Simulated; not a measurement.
# From PBE to G0W0: Mg2Si (Fm-3m), part 2 of 2

How far does one-shot GW move the PBE gap of Mg2Si (Fm-3m)?

PBE, then G0W0 on it, plane waves, PAW. Known limits of the many-body steps: finite bands, screening cutoff and k mesh; no spin-orbit coupling in G0W0; large ε∞ on the G0W0 mesh.

So far. Step 2 (The PBE band structure): Over mesh and path the gap is 0.204 eV, from k = Γ to k = (0.500, 0.000, 0.500). The least direct gap found is 1.878 eV, at k = Γ.

In doubt: masses and optical values from hybrid runs of this build are listed as unsure (in some of the runs), which bears on the screening that GW takes from such a start.

**3. One-shot GW**

G0W0 replaces the xc potential by a self-energy built once from the orbitals of the start. Levels are corrected in the window of bands that the input names, at points of the mesh.

This step: G0W0 on PBE, plane waves, PAW; PAW set soft_1.

Input file input.yaml:

```yaml
crystal:
  lattice:
    - [0.0, 3.175, 3.175]
    - [3.175, 0.0, 3.175]
    - [3.175, 3.175, 0.0]
  atoms:
    - { symbol: Mg, position: [0.25, 0.25, 0.25] }
    - { symbol: Mg, position: [0.75, 0.75, 0.75] }
    - { symbol: Si, position: [0.0, 0.0, 0.0] }
kpoints:
  mp_grid: { grid: [4, 4, 4] }
hamiltonian:
  xc: pbe
  pseudopotentials: { kind: paw, paw: { folder: soft_1 } }
scf:
  occupations: { method: fixed }
gw:
  n_empty_bands: 411
  ecut_chi: 200.0
  qp_bands: [v2, c2]
  qp_kpoints: band_edges
  screening: { model: contour_deformation }
```

Run with:

```sh
> dft run input.yaml --threads 3 --pin off --max-ram 92160MiB --backend cuda --events-out ev --progress --plain --runs-dir out --devices 1 --max-vram 13GiB
```

Numbers of over 12 decimals in the logs are rounded to 6 here.

The program printed:

```text
GPUs: using 1 of 1 available (devices: 1).
[...]
GPU FFT provider: cuFFT
GPU libraries: cuBLAS 13.8.2, cuFFT 12.4.0, cuSOLVER 12.3.4
Crystal: 3 atoms, lattice volume = 64.012 Å³
Basis set: ecut = 420 eV, 1243 PW (Γ)
Bands: 16, of which v1, the nominal top of the filled ones, is band 12 counted from 1 (11 counted from 0)
Symmetry: 48 space group operations
[...]
k-points: 8 of 64
[...]
GPU buffer pool allocated for 32768 grid points (all kernels)
[...]
SCF iter   1: F=—  HF=-4484.056944 eV  |F-HF|=—  |Δ(HF+E_count)|=         —  Δρ=3.04e-2  dr2=1.28e0  ethr=3.10e-3  ⟨swp⟩=4.8  Hψ=598  notcnv=0  defer=9
[...]
SCF iter   6: F=-4483.732610 eV  HF=-4483.732610 eV  |F-HF|=3.00e-8  |Δ(HF+E_count)|=   1.61e-6  Δρ=5.39e-6  dr2=4.19e-8  ethr=4.17e-10  ⟨swp⟩=5.9  Hψ=553  notcnv=0
SCF 1 converged in 6 iterations: F = -4483.732610 eV  dr2 = 4.19e-8
[...]
NSCF: frozen V_eff on 8 k-points
the band table was solved once the SCF had ended and its energy, with any forces and stress, was formed, with the checks that follow a solve (707 applications of the Hamiltonian). They found nothing against the state; the energy, forces and stress were not computed again (output.eigenvalues in the input reference)
[...]
G₀W₀ screening: q 1/8
[... further progress lines ...]
[...]
SCF converged after 6 iterations
Free energy (F): -4483.732610 eV
[...]
Internal energy: -4483.732610 eV  (E = F + TS)
E sigma→0 (E₀):  -4483.732610 eV
Fermi energy:    5.902949 eV
[...]
--- Band table (eV; the first three rows and the last of 8) ---
  k-point 0: bands = [... 8 lower, -3.2172, 5.9029, 5.9029, 5.9029, 7.7768, 8.4412, 8.4412, 8.4412]
  k-point 1: bands = [... 8 lower, -2.6729, 3.1041, 5.4687, 5.4687, 7.5435, 8.8918, 8.8918, 10.7283]
  k-point 2: bands = [... 8 lower, -1.7749, 1.1233, 5.1979, 5.1979, 7.1446, 8.4238, 8.4238, 10.8767]
  k-point 7: bands = [... 8 lower, -1.1608, 2.2850, 2.2850, 3.2297, 8.5549, 9.4445, 9.4445, 9.7782]
--- G₀W₀: contour deformation, 9 samples at zero and on the imaginary axis and 1 off it, 64 q-points, 411 empty bands' worth ---
  eigenvalues of the whole cell's RPA ε∞ on this k-mesh (on a slab, of 1 + 4πα/V) = 28.2218, 28.2218, 28.2218; static W/v taken at q = 0 is 0.035434
  bands read: the sum over 423 bands ends inside a degenerate multiplet in 2 slots, whose members it reads at an even weight; the widest, k=1: bands 423 to 424 (counted from 1) at 1/2 each
  gw.qp_kpoints: band_edges: 6 of 8 stored k-points solved, in 1 pass; an edge of the gap read off the rows below is read off those points alone
    valence top: of the k-points left out ik 5 came nearest to being solved in a further pass, in band 12 (counted from 1, as in the quasiparticle table): it holds the edge there only if its correction is more favourable than any solved in that band by at least 0.805 eV; those differ by 0.022 eV
    conduction bottom: of the k-points left out ik 5 came nearest to being solved in a further pass, in band 13 (counted from 1, as in the quasiparticle table): it holds the edge there only if its correction is more favourable than any solved in that band by at least 1.603 eV; those differ by 0.153 eV
    ik  band        ε_KS         Σx   Σc(E_QP)       V_xc       Z   E_QP_lin       E_QP  E_QP is
     0    11      5.9029   -12.5918     0.7342   -11.3255  0.7409     5.3682     5.3710  root
     0    12      5.9029   -12.5918     0.7342   -11.3255  0.7409     5.3682     5.3710  root
     0    13      7.7768    -6.9792    -4.2166   -11.1579  0.7496     7.7388     7.7389  root
     0    14      8.4412    -5.8124    -4.0388    -9.8250  0.7435     8.4150     8.4150  root
     1    11      5.4687   -12.6045     0.8852   -11.1918  0.7385     4.9378     4.9413  root
     1    12      5.4687   -12.6045     0.8852   -11.1918  0.7385     4.9378     4.9413  root
     1    13      7.5435    -6.5995    -4.0152   -10.6018  0.7500     7.5306     7.5306  root
     1    14      8.8918    -5.3999    -4.2269    -9.5774  0.7419     8.8425     8.8425  root
     2    11      5.1979   -12.7990     1.0557   -11.2044  0.7353     4.6548     4.6589  root
     2    12      5.1979   -12.7990     1.0557   -11.2044  0.7353     4.6548     4.6589  root
     2    13      7.1446    -6.8594    -3.9184   -10.7725  0.7528     7.1393     7.1393  root
     2    14      8.4238    -4.9798    -4.1035    -9.0215  0.7481     8.3620     8.3619  root
     3    11      4.6408   -12.5696     1.2539   -10.7811  0.7295     4.1018     4.1062  root
     3    12      4.6408   -12.5696     1.2539   -10.7811  0.7295     4.1018     4.1062  root
     3    13      7.0895    -6.1403    -3.7792    -9.9002  0.7537     7.0701     7.0701  root
     3    14      7.6589    -4.6115    -3.9556    -8.4343  0.7524     7.5264     7.5261  root
     4    11      3.3027   -12.6341     1.7148   -10.4223  0.7131     2.8016     2.8057  root
     4    12      4.4313   -12.7064     1.3754   -10.7903  0.7269     3.8858     3.8906  root
     4    13      6.8695    -5.3253    -3.7354    -8.9728  0.7584     6.7817     6.7816  root
     4    14      9.0369    -5.5783    -4.3328    -9.8159  0.7401     8.9419     8.9417  root
     6    11      3.9486   -12.8670     1.6509   -10.6662  0.7205     3.3928     3.3987  root
     6    12      3.9486   -12.8670     1.6509   -10.6662  0.7205     3.3928     3.3987  root
     6    13      6.0763    -4.7740    -3.4835    -8.0995  0.7638     5.9185     5.9183  root
     6    14      6.2799    -6.2914    -3.5694    -9.8326  0.7575     6.2518     6.2518  root
```

Elapsed: 15 s, on 1 × NVIDIA H100 80GB HBM3 (shared by 6 runs) with 3 threads of AMD EPYC 7R13 (Zen 3), shared host; peak memory 1.3 GiB; 17 s of CPU time.

Numbers from this step:

| Property | Result |
| --- | --- |
| bands summed | 423 |
| RPA ε∞ on this mesh (eigenvalues) | 28.22, 28.22, 28.22 |
| plane waves in the screening matrix | 411 |
| q-points in the mesh | 64 |
| G0W0 gap over the corrected points | 0.5474 eV |
| k of the valence top | 0, 0, 0 |
| k of the conduction bottom | 0, -0.5, -0.5 |
| starting gap on the mesh | 0.1733 eV |
| Z at the valence top | 0.7409 |
| Z at the conduction bottom | 0.7638 |
| least direct G0W0 gap over the corrected points | 2.368 eV |

Over 6 of 8 irreducible mesh points the G0W0 gap is 0.547 eV, from k = Γ to k = (0.000, -0.500, -0.500). The PBE gap of this run on the mesh is 0.173 eV. The two states that bound the G0W0 gap lie that far apart at the start, so the correction of the gap is 0.547 − 0.173 = +0.374 eV. The start of this run differs from the step before in mesh (6×6×6 and 4×4×4) and occupations.

Labels follow the order of the start: v1 is the top filled band, c1 the lowest empty one; levels that stay degenerate share a row, the window can cut a multiplet, doubted levels are not marked in this list, bands outside the window were not corrected, and the list may be a part of the corrected levels. The levels before and after the correction (eV, zero at the valence-band top of each column):

```csv
,conduction bottom,valence top
Kohn-Sham,0.17,0.00
G0W0,0.55,0.00
```

```csv
,level,occupation,energy (eV)
Kohn-Sham,Γ v2-v1,2,0.000
Kohn-Sham,Γ c1,0,1.874
Kohn-Sham,Γ c2,0,2.538
Kohn-Sham,(0 -0.5 -0.5) v2-v1,2,-1.954
Kohn-Sham,(0 -0.5 -0.5) c1,0,0.173
Kohn-Sham,(0 -0.5 -0.5) c2,0,0.377
G0W0,Γ v2-v1,2,0.000
G0W0,Γ c1,0,2.368
G0W0,Γ c2,0,3.044
G0W0,(0 -0.5 -0.5) v2-v1,2,-1.972
G0W0,(0 -0.5 -0.5) c1,0,0.547
G0W0,(0 -0.5 -0.5) c2,0,0.881
```

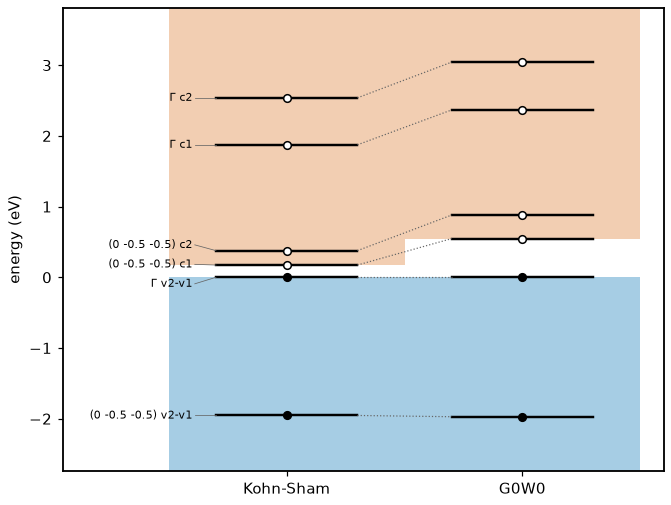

Levels before and after the correction. Shaded: valence and conduction bands. Filled marks are occupied levels, open marks empty ones.

The parts of the quasiparticle energy for the two states that bound the G0W0 gap, in eV on the run's own scale (QP = start + Σx + Σc − Vxc, with Σc at the quasiparticle energy):

```csv
edge,k,band,start,Σx,Σc,Vxc,Z,QP
valence top,Γ,11,5.903,−12.592,0.734,−11.325,0.741,5.371
conduction bottom,"(0.000, -0.500, -0.500)",13,6.076,−4.774,−3.483,−8.100,0.764,5.918
```

**4. Side by side**

Each gap is the least one over the points named; times are wall times on shared hosts, not benchmarks. A G0W0 time includes the run's own self-consistent start. Rows marked * are further runs, not shown as steps, whose inputs differ from the G0W0 step on the same start in the columns given; solver thresholds can differ too. Symmetry makes (0.500, 0.000, 0.500) and (0.000, -0.500, -0.500) one point.

```csv
level,mesh,"files, cutoff","bands summed, screening",points,gap (eV),valence top,conduction bottom,least direct gap (eV),time
PBE,6×6×6,"soft_1 PAW, 420 eV",-,mesh and path,0.204,Γ,"(0.500, 0.000, 0.500)",1.878,2.7 s
G0W0@PBE*,4×4×4,"soft_1 PAW, 420 eV","79, 60 eV",6 of 8 irreducible mesh points,0.373,Γ,"(0.000, -0.500, -0.500)",2.319,9.7 s
G0W0@PBE*,4×4×4,"soft_1 PAW, 420 eV","203, 120 eV",6 of 8 irreducible mesh points,0.504,Γ,"(0.000, -0.500, -0.500)",2.359,16 s
G0W0@PBE,4×4×4,"soft_1 PAW, 420 eV","423, 200 eV",6 of 8 irreducible mesh points,0.547,Γ,"(0.000, -0.500, -0.500)",2.368,15 s
G0W0@PBE*,4×4×4,"soft_1 PAW, 420 eV","203, 120 eV, plasmon pole",6 of 8 irreducible mesh points,0.478,Γ,"(0.000, -0.500, -0.500)",2.352,13 s
```

**5. Results**

```json
{
  "PBE gap over mesh and path": "0.204 eV, from k = Γ to k = (0.500, 0.000, 0.500)",
  "G0W0@PBE gap over 6 of 8 irreducible mesh points": "0.547 eV, from k = Γ to k = (0.000, -0.500, -0.500)",
  "estimated limit in bands and cutoff, on this mesh": "0.587 eV",
  "GW settings": "4×4×4 mesh, 411 empty bands, screening to 200 eV, PAW set soft_1 files",
  "known limits": "finite bands, screening cutoff and k mesh; no spin-orbit coupling in G0W0; large ε∞ on the G0W0 mesh"
}
```

What this shows: Over 6 of 8 irreducible mesh points the G0W0 gap is 0.547 eV, from k = Γ to k = (0.000, -0.500, -0.500). The PBE gap of this run on the mesh is 0.173 eV. The two states that bound the G0W0 gap lie that far apart at the start, so the correction of the gap is 0.547 − 0.173 = +0.374 eV. The valence state moves by 5.371 − 5.903 = −0.532 eV and the conduction state by 5.918 − 6.076 = −0.158 eV, on the run's own scale; with 79 bands the edge states move by −0.218 and −0.019 eV, so the split between the edges depends on the bands and cutoff. Both edges that PBE shows over mesh and path lie at k points where levels were corrected. Levels at other points were not corrected, so a lower G0W0 gap elsewhere in the zone is not ruled out. From 79 bands and 60 eV to 423 bands and 200 eV the gap moves by 0.547 − 0.373 = +0.174 eV (rung by rung 0.373, 0.504, 0.547 eV); bands and screening cutoff rise together, so their parts are not told apart. A line in one over the bands through the two highest rungs gives 0.547 + (0.547 − 0.504) × 203 / (423 − 203) = 0.587 eV, and through the pair below 0.504 + (0.504 − 0.373) × 79 / (203 − 79) = 0.587 eV. The two agree within 0.03 eV and the same two states bound the gap in each rung, so 0.587 eV is taken as an estimate of the limit on this mesh. With the plasmon pole model in place of the contour deformation model and all else as in the G0W0@PBE row with 203 bands, the gap differs by 0.478 − 0.504 = −0.026 eV. G0W0 on other starts in this series, not shown as steps and not all at these settings: 0.682 eV on HSE06 (4×4×4, soft_1 PAW, 203 bands, 120 eV) and 0.473 eV on LDA (4×4×4, soft_1 PAW, 203 bands, 120 eV). The G0W0 runs are scalar-relativistic. The largest eigenvalue of the RPA ε∞ is large: 28 in G0W0@PBE (4×4×4, 423 bands), 28 in G0W0@PBE (4×4×4, 79 bands), 28 in G0W0@PBE (4×4×4, 203 bands) and 28 in G0W0@PBE (4×4×4, 203 bands). A perturbation-theory run of this series on PBE, not shown as a step (6×6×6 (response on 512 points) mesh, soft_1 PAW), gives 15.3, so a mesh with so large a value overstates the long-range screening, which bears on the G0W0 gap by an amount not known here. No pair of G0W0 runs that differ in the mesh alone is shown (4×4×4 is a supercell whose nearest images lie 18 Å apart), so the error from the mesh is not known here. G0W0@PBE runs of this series with other atomic data on the same mesh, not shown as steps, give 0.525 eV (hard PAW, 620 eV, 203 bands, screening to 120 eV; the table's row with the same empty bands and screening cutoff has 0.504 eV); where bands and cutoffs differ too, the part of the files is not isolated.

[Paths, hosts, dates, memory and timing lines, banners, echoed tables and standing remarks are left out of the program output.]

[Logs are printed without paths, hosts, clocks, repeated set-up lines and the standing remarks that a program may print on its own settings, such as how far it seeks lower states.]

[Runs of the session that timed out or met a known fault of the program may be left out.]

[Cells called generated may have been cut or substituted from an entry of the Crystallography Open Database or the Materials Project.]

[Hosts, paths, dates, database ids (printed as entryN), source tags and the programs' standing remarks are cut or masked in the printed files.]

[Where an RPA ε∞ is given, it is that of the G0W0 mesh and is not shown converged in it. Names of k-points follow the symmetry that the program found, which can be lower than the space group named. Band edges on a path are those of the sampled points; other points can move an edge, and change direct to indirect where valleys lie close.]

[Hybrid gaps are those of their k-mesh and are not shown converged in it.]
